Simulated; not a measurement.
# GeNHO (singlet): one geometry, many settings at a displaced geometry (v1)

What do other methods and options give for GeNHO (singlet) at this geometry, and how long do they take?

The runs use an electronic-structure code, Gaussian basis; the settings change from run to run.

12 further runs of the same task are left out: 1 for a mislabelled method, 2 that didn't finish, 9 set aside as unsound or not needed.

## 1. The geometry

The geometry is a PBE0/def2-TZVP stationary point (not a proven minimum) with its atoms shifted at random (size 0.040 Å). No spin-orbit coupling is included. The filled d shell of Ge may be among the frozen orbitals whatever the setting's name suggests; the logs give the count.

4 atoms, charge 0, spin multiplicity 1.

Atoms are counted from 1 here; the program's logs count them from 0.

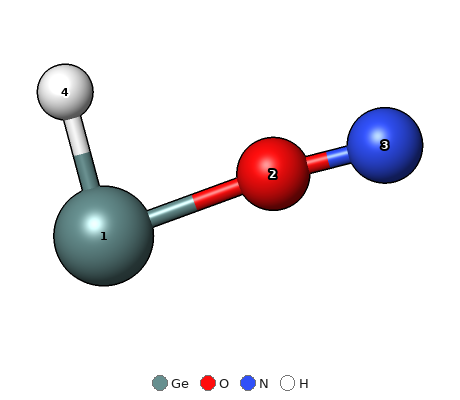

The structure; germanium teal, oxygen red, nitrogen blue, hydrogen white; atoms are numbered from 1 in the order of the file.

## 2. MP2 on UHF/cc-pVDZ

The input, in.yaml:

```yaml
crystal:
  periodic: [false, false, false]
  atoms:
    - {symbol: Ge, position_ang: [-0.005699, -0.037552, 0.714556]}
    - {symbol: O, position_ang: [-0.006532, 0.064115, -1.185585]}
    - {symbol: N, position_ang: [0.041432, 0.011236, -2.398561]}
    - {symbol: H, position_ang: [-0.061345, 1.532447, 0.654033]}
basis:
  gaussian: {orbitals: cc-pVDZ, fitting: {mean_field: def2-universal-jkfit}}
magnetization: {spin_polarized: true, initial_magnetization: 0}
correlation: {method: mp2, electrons: valence}
output: {forces: true}
```

Run with:

```console
> dft run in.yaml --threads 1 --pin off --events-out ev --progress --plain --max-ram 2393MiB
```

Log:

```text
Functional definition: HF
  name "HF"
  cite "Fock, Z. Phys. 61, 126 (1930) doi:10.1007/BF01340294"
  parent pbe
  exchange = exact_x
  correlation = 0
438 factors; integrals over basis functions are off by at most 4.0e-1 eV
mean field evaluation 1: about -60001.3543 eV, gradient 1.0e1 eV
mean field evaluation 2: about -60002.2792 eV, gradient 3.9e0 eV
mean field evaluation 4: about -60002.5363 eV, gradient 1.1e0 eV
mean field evaluation 8: about -60002.5696 eV, gradient 5.9e-4 eV
mean field evaluation 16: about -60003.7275 eV, gradient 6.2e-2 eV
mean field evaluation 32: about -60003.7242 eV, gradient 6.4e-2 eV
mean field evaluation 64: about -60003.7261 eV, gradient 1.6e-1 eV
mean field evaluation 96: about -60002.5696 eV, gradient 1.0e-2 eV
mean field -60003.72787652 eV, -2205.0963274745 hartree, gradient 1.1e-6 eV, S^2 1.088848; 13 other end points of the search recorded, 0 dependent functions left out
11 core orbitals not correlated: weight in the atoms' cores, before any rotation towards them, 1.000 or more for the frozen orbitals, at most 0.000 for the correlated occupied ones
reference -60003.72787652 eV, -2205.0963274745 hartree; 13, 13 occupied and 36, 36 virtual orbitals, 438 factors
second order -10.58171936 eV of doubles, -0.00000000 eV of singles
the calculation of the forces begins
Total energy: -60014.30959588 eV, -2205.4851984885 hartree
Atom 0 at    -0.005699    -0.037552     0.714556 Å, force     0.031298    -0.098576    -0.583944 eV/Å
Atom 1 at    -0.006532     0.064115    -1.185585 Å, force    -0.131778     0.087910     1.970580 eV/Å
Atom 2 at     0.041432     0.011236    -2.398561 Å, force     0.110823    -0.229250    -1.649209 eV/Å
Atom 3 at    -0.061345     1.532447     0.654033 Å, force    -0.010343     0.239916     0.262573 eV/Å
Dipole moment:    -0.007671     0.004152     0.591229 e Å
```

It took 7.5 s on 1 thread of Intel Xeon Platinum 8488C, shared host.

From the report: ⟨S²⟩ of the determinant 1.089 (pure singlet: 0.00). The determinant is far from a pure spin state, so its energy mixes those of several spin states (harmless only where they are near-degenerate, as at dissociation).

## 3. CCSD(T) on RHF/STO-3G

The input, in.yaml:

```yaml
crystal:
  periodic: [false, false, false]
  atoms:
    - {symbol: Ge, position_ang: [-0.005699, -0.037552, 0.714556]}
    - {symbol: O, position_ang: [-0.006532, 0.064115, -1.185585]}
    - {symbol: N, position_ang: [0.041432, 0.011236, -2.398561]}
    - {symbol: H, position_ang: [-0.061345, 1.532447, 0.654033]}
basis:
  gaussian: {orbitals: STO-3G}
magnetization: {spin_polarized: false}
correlation: {method: ccsd_t, electrons: outside_noble_gas}
scf: {omitted_lower_state_checks: [cluster_reference]}
```

The command is unchanged.

Log (excerpt; [...] marks lines left out):

```text
Functional definition: HF
  name "HF"
  cite "Fock, Z. Phys. 61, 126 (1930) doi:10.1007/BF01340294"
  parent pbe
[...]
332 factors; integrals over basis functions are off by at most 2.7e-5 eV
[...]
mean field -59313.41268170 eV, -2179.7277119773 hartree, gradient 8.7e-7 eV, S^2 0.000000; 6 other end points of the search recorded, 0 dependent functions left out; unrestricted orbitals would lower it
16 core orbitals not correlated, not the lowest: weight in the atoms' cores, before any rotation towards them, 0.919 or more for the frozen orbitals, at most 0.040 for the correlated occupied ones
reference -59313.41268170 eV, -2179.7277119773 hartree; 8, 8 occupied and 5, 5 virtual orbitals, 332 factors
second order -3.90819765 eV of doubles, -0.00000000 eV of singles
cycle   1  -3.96103602 eV  change   -5.3e-2 eV  update   2.5e-1
[...]
cycle  20  -5.24969586 eV  change    1.2e-6 eV  update   1.5e-5
perturbative correction -0.84213004 eV, -0.0309477081 hartree
Total energy: -59319.50450760 eV, -2179.9515824500 hartree
Checks for a lower state left out: cluster_reference
```

Wall time 0.42 s (1 thread of Intel Xeon Platinum 8488C, shared host).

From the report: correlation -6.0918 eV; T1 0.104; largest double amplitude 0.37.

## 4. CCSD(T) on RHF/cc-pVDZ

in.yaml: that of step 3 with these lines changed.

```diff
@@ -8,5 +8,5 @@
 basis:
-  gaussian: {orbitals: STO-3G}
+  gaussian: {orbitals: cc-pVDZ}
 magnetization: {spin_polarized: false}
 correlation: {method: ccsd_t, electrons: outside_noble_gas}
-scf: {omitted_lower_state_checks: [cluster_reference]}
+scf: {lower_state_search: off}
```

The command is unchanged.

Log (excerpt; [...] marks lines left out):

```text
Functional definition: HF
  name "HF"
  cite "Fock, Z. Phys. 61, 126 (1930) doi:10.1007/BF01340294"
  parent pbe
[...]
640 factors; integrals over basis functions are off by at most 1.1e-3 eV
[...]
mean field -60002.57286848 eV, -2205.0538817121 hartree, gradient 8.3e-6 eV, S^2 0.000000; 0 other end points of the search recorded, 0 dependent functions left out
16 core orbitals not correlated: weight in the atoms' cores, before any rotation towards them, 0.995 or more for the frozen orbitals, at most 0.005 for the correlated occupied ones
reference -60002.57286848 eV, -2205.0538817121 hartree; 8, 8 occupied and 36, 36 virtual orbitals, 640 factors
second order -11.22482720 eV of doubles, -0.00000000 eV of singles
cycle   1  -11.22096321 eV  change    3.9e-3 eV  update   2.1e-1
[...]
cycle  22  -12.33322520 eV  change   -2.9e-6 eV  update   4.1e-6
perturbative correction -0.83767851 eV, -0.0307841175 hartree
Total energy: -60015.74377219 eV, -2205.5379034958 hartree
Checks for a lower state left out: stability, starts, cluster_reference, orbital_swaps, neighbouring_geometries, increment
```

Wall time 1.4 s (1 thread of Intel Xeon Platinum 8488C, shared host).

From the report: correlation -13.1709 eV; T1 0.088; largest double amplitude 0.21.

## 5. CCSD(T)/cc-pVDZ

in.yaml: that of step 4 with these lines changed.

```diff
@@ -10,3 +10,3 @@
 magnetization: {spin_polarized: false}
-correlation: {method: ccsd_t, electrons: outside_noble_gas}
-scf: {lower_state_search: off}
+hamiltonian: {xc: {name: r2SCAN}, pseudopotentials: {relativity: none}}
+correlation: {method: ccsd_t, electrons: all}
```

The command is unchanged.

Log (excerpt; [...] marks lines left out):

```text
Functional definition: r2SCAN
  name "r2SCAN"
  cite "Furness, Kaplan, Ning, Perdew & Sun, J. Phys. Chem. Lett. 11, 8208 (2020) doi:10.1021/acs.jpclett.0c02405"
  cite "Furness, Kaplan, Ning, Perdew & Sun, J. Phys. Chem. Lett. 11, 9248 (2020) doi:10.1021/acs.jpclett.0c03077"
  parent r2scan
[...]
640 factors; integrals over basis functions are off by at most 1.1e-3 eV
[...]
mean field -60064.40174111 eV, -2207.3260508721 hartree, gradient 3.0e-6 eV, S^2 0.000000; 2 other end points of the search recorded, 0 dependent functions left out; unrestricted orbitals would lower it
unrestricted determinant -60003.73159447 eV, -2205.0964641067 hartree, S^2 1.0890
reference -60000.77513341 eV, -2204.9878161666 hartree; 24, 24 occupied and 36, 36 virtual orbitals, 640 factors
second order -15.21967724 eV of doubles, -1.01367700 eV of singles
cycle   1  -13.67645809 eV  change     1.4e0 eV  update   1.9e-1
[...]
cycle  14  -14.78190773 eV  change   -5.0e-7 eV  update   2.0e-5
perturbative correction -0.94805019 eV, -0.0348402020 hartree
WARN: these amplitudes may be one of several solutions (largest doubles amplitude 0.22, level shift 2.17 eV)
Total energy: -60016.50509133 eV, -2205.5658814583 hartree
```

Wall time 11 s (1 thread of Intel Xeon Platinum 8488C, shared host).

From the report: correlation -15.7300 eV; T1 0.013; largest double amplitude 0.22. The orbitals are Kohn-Sham ones, so correlation energy and T1 don't compare with those on Hartree-Fock orbitals. The report flags that the cluster equations may have other roots.

## 6. MP2 on RHF/STO-3G

in.yaml: that of step 5 with these lines changed.

```diff
@@ -8,5 +8,6 @@
 basis:
-  gaussian: {orbitals: cc-pVDZ}
+  gaussian: {orbitals: STO-3G}
 magnetization: {spin_polarized: false}
-hamiltonian: {xc: {name: r2SCAN}, pseudopotentials: {relativity: none}}
-correlation: {method: ccsd_t, electrons: all}
+correlation: {method: mp2, electrons: valence}
+scf: {lower_state_search: off}
+output: {forces: true}
```

Same command.

Log (excerpt; [...] marks lines left out):

```text
Functional definition: HF
  name "HF"
  cite "Fock, Z. Phys. 61, 126 (1930) doi:10.1007/BF01340294"
  parent pbe
[...]
332 factors; integrals over basis functions are off by at most 2.7e-5 eV
[...]
mean field -59313.41268170 eV, -2179.7277119773 hartree, gradient 8.7e-7 eV, S^2 0.000000; 0 other end points of the search recorded, 0 dependent functions left out; unrestricted orbitals would lower it
11 core orbitals not correlated: weight in the atoms' cores, before any rotation towards them, 1.000 or more for the frozen orbitals, at most 0.000 for the correlated occupied ones
reference -59313.41268170 eV, -2179.7277119773 hartree; 13, 13 occupied and 5, 5 virtual orbitals, 332 factors
second order -3.93768219 eV of doubles, -0.00000000 eV of singles
[...]
Total energy: -59317.35036389 eV, -2179.8724191287 hartree
Atom 0 at    -0.005699    -0.037552     0.714556 Å, force    -0.064434     1.605312    -2.762122 eV/Å
Atom 1 at    -0.006532     0.064115    -1.185585 Å, force    -0.118896    -0.027858     6.568121 eV/Å
Atom 2 at     0.041432     0.011236    -2.398561 Å, force     0.133491    -0.147210    -3.882070 eV/Å
Atom 3 at    -0.061345     1.532447     0.654033 Å, force     0.049839    -1.430243     0.076071 eV/Å
Dipole moment:    -0.004647     0.060127     0.086166 e Å
Checks for a lower state left out: starts, cluster_reference, orbital_swaps, neighbouring_geometries, increment
```

It took 0.36 s on 1 thread of Intel Xeon Platinum 8488C, shared host.

## 7. CCSD(T) on RHF/cc-pVDZ

in.yaml: that of step 6 with these lines changed.

```diff
@@ -8,6 +8,4 @@
 basis:
-  gaussian: {orbitals: STO-3G}
+  gaussian: {orbitals: cc-pVDZ}
 magnetization: {spin_polarized: false}
-correlation: {method: mp2, electrons: valence}
-scf: {lower_state_search: off}
-output: {forces: true}
+correlation: {method: ccsd_t, electrons: all}
```

Same command.

Log (excerpt; [...] marks lines left out):

```text
Functional definition: HF
  name "HF"
  cite "Fock, Z. Phys. 61, 126 (1930) doi:10.1007/BF01340294"
  parent pbe
[...]
640 factors; integrals over basis functions are off by at most 1.1e-3 eV
[...]
mean field -60002.57286848 eV, -2205.0538817121 hartree, gradient 8.3e-6 eV, S^2 0.000000; 5 other end points of the search recorded, 0 dependent functions left out; unrestricted orbitals would lower it
[...]
determinant -60002.57286848 eV, -2205.0538817121 hartree, with singles and doubles -60015.67089591 eV, -2205.5352253419 hartree
determinant -60001.68616438 eV, -2205.0212959373 hartree, with singles and doubles -60013.78819681 eV, -2205.4660374262 hartree
unrestricted determinant -60003.73159445 eV, -2205.0964641061 hartree, S^2 1.0890
reference -60002.57286848 eV, -2205.0538817121 hartree; 24, 24 occupied and 36, 36 virtual orbitals, 640 factors
second order -12.06712899 eV of doubles, -0.00000000 eV of singles
cycle   1  -13.12008099 eV  change   -2.2e-2 eV  update   1.0e-2
[...]
cycle  15  -13.14107471 eV  change   -3.1e-5 eV  update   2.1e-5
perturbative correction -0.89321541 eV, -0.0328250607 hartree
Total energy: -60016.60715860 eV, -2205.5696323613 hartree
```

It took 10 s on 1 thread of Intel Xeon Platinum 8488C, shared host.

From the report: correlation -14.0343 eV; T1 0.051; largest double amplitude 0.21.

## 8. CCSD(T)/cc-pVDZ

in.yaml: that of step 7 with these lines changed.

```diff
@@ -8,4 +8,6 @@
 basis:
-  gaussian: {orbitals: cc-pVDZ}
+  gaussian: {orbitals: cc-pVDZ, point_charges: [{charge: -1.00, position_ang: [2.544, 0.193, -0.495]}]}
 magnetization: {spin_polarized: false}
-correlation: {method: ccsd_t, electrons: all}
+hamiltonian: {xc: {name: PBE0}}
+correlation: {method: ccsd_t, electrons: valence}
+output: {forces: true}
```

Launched as before.

Log (excerpt; [...] marks lines left out):

```text
Functional definition: PBE0
  name "PBE0"
  cite "Adamo & Barone, J. Chem. Phys. 110, 6158 (1999) doi:10.1063/1.478522"
  cite "Perdew, Burke & Ernzerhof, Phys. Rev. Lett. 77, 3865 (1996) doi:10.1103/PhysRevLett.77.3865"
  parent pbe
[...]
640 factors; integrals over basis functions are off by at most 1.1e-3 eV
[...]
mean field -60055.82201461 eV, -2207.0107517386 hartree, gradient 6.0e-6 eV, S^2 0.000000; 2 other end points of the search recorded, 0 dependent functions left out; unrestricted orbitals would lower it
unrestricted determinant -60004.61576498 eV, -2205.1289567738 hartree, S^2 1.0188
11 core orbitals not correlated: weight in the atoms' cores, before any rotation towards them, 1.000 or more for the frozen orbitals, at most 0.000 for the correlated occupied ones
reference -60002.15745954 eV, -2205.0386157151 hartree; 13, 13 occupied and 36, 36 virtual orbitals, 640 factors
second order -13.75212536 eV of doubles, -0.67969712 eV of singles
cycle   1  -12.41197376 eV  change     1.9e0 eV  update   2.9e-1
[...]
cycle  24  -13.64641923 eV  change   -7.0e-7 eV  update   3.6e-7
perturbative correction -0.84768657 eV, -0.0311519069 hartree
WARN: these amplitudes may be one of several solutions (largest doubles amplitude 0.19, level shift 0.32 eV)
[...]
Total energy: -60016.65156535 eV, -2205.5712642789 hartree
Atom 0 at    -0.005699    -0.037552     0.714556 Å, force     0.593505    -0.292704     0.685564 eV/Å
Atom 1 at    -0.006532     0.064115    -1.185585 Å, force     0.224074     0.057131    -3.226397 eV/Å
Atom 2 at     0.041432     0.011236    -2.398561 Å, force    -0.048941     0.011750     2.279502 eV/Å
Atom 3 at    -0.061345     1.532447     0.654033 Å, force    -0.000384     0.279626     0.046283 eV/Å
Dipole moment:     0.389851     0.010452    -0.013416 e Å
```

It took 12 s on 1 thread of Intel Xeon Platinum 8488C, shared host.

From the report: correlation -14.4941 eV; T1 0.014; largest double amplitude 0.19. The orbitals are Kohn-Sham ones, so correlation energy and T1 don't compare with those on Hartree-Fock orbitals. The report flags that the cluster equations may have other roots.

## 9. CCSD(T) on RHF/cc-pVDZ

The input, in.yaml:

```yaml
crystal:
  periodic: [false, false, false]
  atoms:
    - {symbol: Ge, position_ang: [-0.005699, -0.037552, 0.714556]}
    - {symbol: O, position_ang: [-0.006532, 0.064115, -1.185585]}
    - {symbol: N, position_ang: [0.041432, 0.011236, -2.398561]}
    - {symbol: H, position_ang: [-0.061345, 1.532447, 0.654033]}
basis:
  gaussian: {orbitals: cc-pVDZ}
magnetization: {spin_polarized: false}
correlation: {method: ccsd_t, electrons: all, diis_vectors: 12}
```

Launched as before.

Log (excerpt; [...] marks lines left out):

```text
Functional definition: HF
  name "HF"
  cite "Fock, Z. Phys. 61, 126 (1930) doi:10.1007/BF01340294"
  parent pbe
[...]
640 factors; integrals over basis functions are off by at most 1.1e-3 eV
[...]
mean field -60002.57286848 eV, -2205.0538817121 hartree, gradient 8.3e-6 eV, S^2 0.000000; 5 other end points of the search recorded, 0 dependent functions left out; unrestricted orbitals would lower it
[...]
determinant -60002.57286848 eV, -2205.0538817121 hartree, with singles and doubles -60015.67089591 eV, -2205.5352253419 hartree
determinant -60001.68616438 eV, -2205.0212959373 hartree, with singles and doubles -60013.78819681 eV, -2205.4660374262 hartree
unrestricted determinant -60003.73159445 eV, -2205.0964641061 hartree, S^2 1.0890
reference -60002.57286848 eV, -2205.0538817121 hartree; 24, 24 occupied and 36, 36 virtual orbitals, 640 factors
second order -12.06712899 eV of doubles, -0.00000000 eV of singles
cycle   1  -13.12008099 eV  change   -2.2e-2 eV  update   1.0e-2
[...]
cycle  14  -13.14106674 eV  change   -1.7e-5 eV  update   3.3e-5
perturbative correction -0.89321282 eV, -0.0328249657 hartree
Total energy: -60016.60714804 eV, -2205.5696319731 hartree
```

Run time: 9.5 s. Hardware: 1 thread of Intel Xeon Platinum 8488C, shared host.

From the report: correlation -14.0343 eV; T1 0.051; largest double amplitude 0.21.

## 10. BCCD(T) on UHF/cc-pVDZ

in.yaml: that of step 9 with these lines changed.

```diff
@@ -9,3 +9,4 @@
   gaussian: {orbitals: cc-pVDZ}
-magnetization: {spin_polarized: false}
-correlation: {method: ccsd_t, electrons: all, diis_vectors: 12}
+magnetization: {spin_polarized: true, initial_magnetization: 0}
+correlation: {method: bccd_t, electrons: outside_noble_gas, diis_vectors: 2}
+output: {forces: true}
```

Launched as before.

Log (excerpt; [...] marks lines left out):

```text
Functional definition: HF
  name "HF"
  cite "Fock, Z. Phys. 61, 126 (1930) doi:10.1007/BF01340294"
  parent pbe
[...]
640 factors; integrals over basis functions are off by at most 1.1e-3 eV
[...]
mean field -60003.73159447 eV, -2205.0964641068 hartree, gradient 5.3e-8 eV, S^2 1.088968; 17 other end points of the search recorded, 0 dependent functions left out
determinant -60003.73159447 eV, -2205.0964641068 hartree, with singles and doubles -60014.99904832 eV, -2205.5105353984 hartree
determinant -60003.32706012 eV, -2205.0815977436 hartree, with singles and doubles -60014.83848505 eV, -2205.5046348070 hartree
determinant -60003.16919197 eV, -2205.0757961959 hartree, with singles and doubles -60014.92375255 eV, -2205.5077683299 hartree
determinant -60003.16802093 eV, -2205.0757531609 hartree, with singles and doubles -60014.92272723 eV, -2205.5077306499 hartree
[...]
reference -60003.73159447 eV, -2205.0964641068 hartree; 8, 8 occupied and 36, 36 virtual orbitals, 640 factors
second order -10.12858794 eV of doubles, -0.00000000 eV of singles
cycle   1  -10.98489552 eV  change    3.5e-1 eV  update   1.1e-1
[...]
cycle 234  -11.20340017 eV  change   -3.5e-9 eV  update   1.0e-8
perturbative correction -0.68424584 eV, -0.0251455708 hartree
WARN: the results are in doubt because among natural orbitals the method converges to other amplitudes
[...]
Total energy: -60015.61924048 eV, -2205.5333270399 hartree
Atom 0 at    -0.005699    -0.037552     0.714556 Å, force    -0.003577    -0.425580     0.821623 eV/Å
Atom 1 at    -0.006532     0.064115    -1.185585 Å, force     0.079573     0.170478    -1.494062 eV/Å
Atom 2 at     0.041432     0.011236    -2.398561 Å, force    -0.055978    -0.114146     0.588188 eV/Å
Atom 3 at    -0.061345     1.532447     0.654033 Å, force    -0.020018     0.369248     0.084250 eV/Å
Dipole moment:     0.003680     0.002360     0.157051 e Å
In doubt: among natural orbitals the method converges to other amplitudes
```

It took 1.7 min on 1 thread of Intel Xeon Platinum 8488C, shared host; peak memory 0.35 GiB.

From the report: ⟨S²⟩ of the determinant 1.089 (pure singlet: 0.00); correlation -11.8876 eV; largest double amplitude 0.12. The determinant is far from a pure spin state, so its energy mixes those of several spin states (harmless only where they are near-degenerate, as at dissociation). Mind the lines of doubt at the end of the log.

## 11. All runs side by side

 † marks a result that the program doubts.

```
                                                      level         correlated  functions  energy (eV)     time
                                         MP2 on UHF/cc-pVDZ            valence         60  -60014.3096    7.5 s
                                      CCSD(T) on RHF/STO-3G  outside noble gas         29  -59319.5045   0.42 s
                                     CCSD(T) on RHF/cc-pVDZ  outside noble gas         60  -60015.7438    1.4 s
                     CCSD(T)/cc-pVDZ (on r2SCAN orbitals) †                all         60  -60016.5051     11 s
                                          MP2 on RHF/STO-3G            valence         29  -59317.3504   0.36 s
                                     CCSD(T) on RHF/cc-pVDZ                all         60  -60016.6072     10 s
CCSD(T)/cc-pVDZ (beside a point charge, on PBE0 orbitals) †            valence         60  -60016.6516     12 s
                                     CCSD(T) on RHF/cc-pVDZ                all         60  -60016.6071    9.5 s
                                   BCCD(T) on UHF/cc-pVDZ †  outside noble gas         60  -60015.6192  1.7 min
```

## 12. What came out

| quantity | value |
| --- | --- |
| runs | 9 |
| quickest | MP2 on RHF/STO-3G, 0.36 s |
| slowest | BCCD(T) on UHF/cc-pVDZ †, 1.7 min |

Total energies in different bases, with other cores or another treatment of relativity can't be set against each other. BCCD(T) on UHF/cc-pVDZ † took 281 times as long as MP2 on RHF/STO-3G; the jobs differ in more than the method.
